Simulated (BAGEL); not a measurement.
# CO (carbon monoxide) at HF/STO-3G (density fitting with qzvpp-jkfit)

Aim: the vertical ionisation energy of CO (carbon monoxide) at HF/STO-3G (density fitting with qzvpp-jkfit), from 2 runs. 

The calculation is run with BAGEL 1.2.2.

4 further runs of the same task are left out: 4 set aside as unsound or not needed. Runs told in other sessions of the task aren't counted.

**What was measured.**

NIST CCCBDB quotes, for the gas: vertical ionisation energy 14.01 eV.

The runs below are set against these values where they give the same quantity.

## 1. The structure to begin with

CO has 2 atoms, charge 0, and is taken as a singlet. As SMILES, `[C-]#[O+]`. The coordinates come from a PBE0-D4/def2-TZVP relaxation.

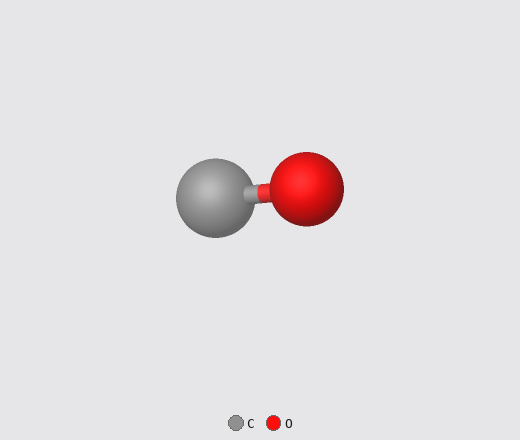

The structure, seen from a chosen angle (carbon grey, oxygen red).

## 2. The energy at HF/STO-3G (density fitting with qzvpp-jkfit)

File input.json:

```json
{ "bagel" : [

{
  "title" : "molecule",
  "basis" : "sto-3g",
  "df_basis" : "qzvpp-jkfit",
  "angstrom" : "true",
  "geometry" : [
    { "atom" : "C", "xyz" : [    0.479900,   -0.155100,    0.247200 ] },
    { "atom" : "O", "xyz" : [   -0.479900,    0.155100,   -0.247200 ] }
  ]
},
{ "title" : "hf" },
{ "title" : "print", "file" : "orbitals.molden", "orbitals" : "true" }

]}
```

Command:

```
$ BAGEL_NUM_THREADS=1 BAGEL input.json > input.out
```

The program printed:

```text
* using 1 threads per process

  ===============================================================
  ===============================================================

  *** Geometry ***

  { "atom" : "C", "xyz" : [      0.906880,     -0.293097,      0.467140 ] },
  { "atom" : "O", "xyz" : [     -0.906880,      0.293097,     -0.467140 ] },

  Number of auxiliary basis functions:      152

  Since a DF basis is specified, we compute 2- and 3-index integrals:
    o Being stored without compression. Storage requirement is 0.000 GB

  Number of basis functions:       10
  Number of electrons      :       14

    * METHOD: MOLECULE                             0.05

  *** RHF ***

  === Nuclear Repulsion ===
    22.6117832932

      * DIIS with orbital gradients will be used.

  === RHF iteration (sto-3g) ===
      0       -111.19870179          0.03496918           0.00
      1       -111.20917503          0.02941637           0.00
      2       -111.22413694          0.00104890           0.00
      3       -111.22417711          0.00018496           0.00
      4       -111.22417869          0.00003375           0.00
      5       -111.22417879          0.00000229           0.00
      6       -111.22417879          0.00000014           0.00
      7       -111.22417879          0.00000002           0.00
      8       -111.22417879          0.00000000           0.00
    * SCF iteration converged.

    * Permanent dipole moment:
           (    0.060660,    -0.019605,     0.031247) a.u.

    * METHOD: HF                                   0.09

    * METHOD: PRINT                                0.00

  ===============================================================
```

Run time: 0.71 s. Hardware: 1 thread of AMD EPYC, shared host; peak memory 0.14 GiB.

## 3. The doublet cation, same level

File job.json:

```json
{ "bagel": [

{
  "title": "molecule",
  "basis": "sto-3g",
  "df_basis": "qzvpp-jkfit",
  "angstrom": true,
  "geometry": [
    { "atom": "C", "xyz": [       0.479900,      -0.155100,       0.247200 ] },
    { "atom": "O", "xyz": [      -0.479900,       0.155100,      -0.247200 ] }
  ]
},

{ "title": "uhf", "charge": 1, "nopen": 1 },

{ "title": "print", "file": "orbitals.molden", "orbitals": true }

]}
```

Command:

```
$ BAGEL_NUM_THREADS=1 BAGEL job.json > job.out
```

The program printed:

```text
* using 1 threads per process

  ===============================================================
  ===============================================================

  *** Geometry ***

  { "atom" : "C", "xyz" : [      0.906880,     -0.293097,      0.467140 ] },
  { "atom" : "O", "xyz" : [     -0.906880,      0.293097,     -0.467140 ] },

  Number of auxiliary basis functions:      152

  Since a DF basis is specified, we compute 2- and 3-index integrals:
    o Being stored without compression. Storage requirement is 0.000 GB

  Number of basis functions:       10
  Number of electrons      :       14

    * METHOD: MOLECULE                             0.06

  *** Open-shell HF ***

  === Nuclear Repulsion ===
    22.6117832932

      * DIIS with orbital gradients will be used.

  === UHF iteration (sto-3g) ===
      0       -110.72556437          0.09592404           0.00
      1       -110.74391705          0.09819713           0.00
      2       -110.75889320          0.08960928           0.00
      3       -110.79781028          0.01095246           0.00
      4       -110.80571225          0.00359940           0.00
      5       -110.81015664          0.00201428           0.00
      6       -110.81302356          0.00114914           0.00
      7       -110.81704473          0.00337170           0.00
      8       -110.81709147          0.00326942           0.00
      9       -110.81806895          0.00191759           0.00
     10       -110.81513801          0.00490276           0.00
     11       -110.81846666          0.00066555           0.00
     12       -110.81847983          0.00004077           0.00
     13       -110.81847988          0.00000899           0.00
     14       -110.81847988          0.00000757           0.00
     15       -110.81847989          0.00000223           0.00
     16       -110.81847989          0.00000005           0.00
     17       -110.81847989          0.00000002           0.00
     18       -110.81847989          0.00000001           0.00
    * SCF iteration converged.

    * S^2 (UHF) is 1.1308

    * Permanent dipole moment:
           (   -0.847428,     0.273882,    -0.436516) a.u.

    * METHOD: UHF                                  0.12

    * METHOD: PRINT                                0.00

  ===============================================================
```

Run time: 0.71 s. Hardware: 1 thread of AMD EPYC, shared host; peak memory 0.14 GiB.

## 4. Outcome

At HF/STO-3G (density fitting with qzvpp-jkfit):

| quantity | value |
| --- | --- |
| singlet CO: total energy | -111.22418 Eh |
| singlet CO: dipole moment | 0.18 D |
| singlet CO: HOMO energy | -12.16 eV |
| singlet CO: LUMO energy | 8.59 eV |
| singlet CO: HOMO–LUMO gap | 20.74 eV |
| doublet cation: total energy | -110.81848 Eh |
| doublet cation: ⟨S²⟩ | 1.131 |
| vertical ionisation energy (to the doublet cation) | 11.040 eV |

In words: The vertical ionisation energy comes to 11.04 eV (1065 kJ/mol). The negative HOMO energy of the first species, 12.16 eV, lies 1.12 eV above that difference. The measured vertical value is 14.01 eV (NIST CCCBDB): this level is 2.97 eV (21 %) too low. In a minimal basis such a difference can be off by several eV, whatever the method. ⟨S²⟩ (doublet cation) is 1.13 where a pure doublet has 0.75: the reference is spin-contaminated.
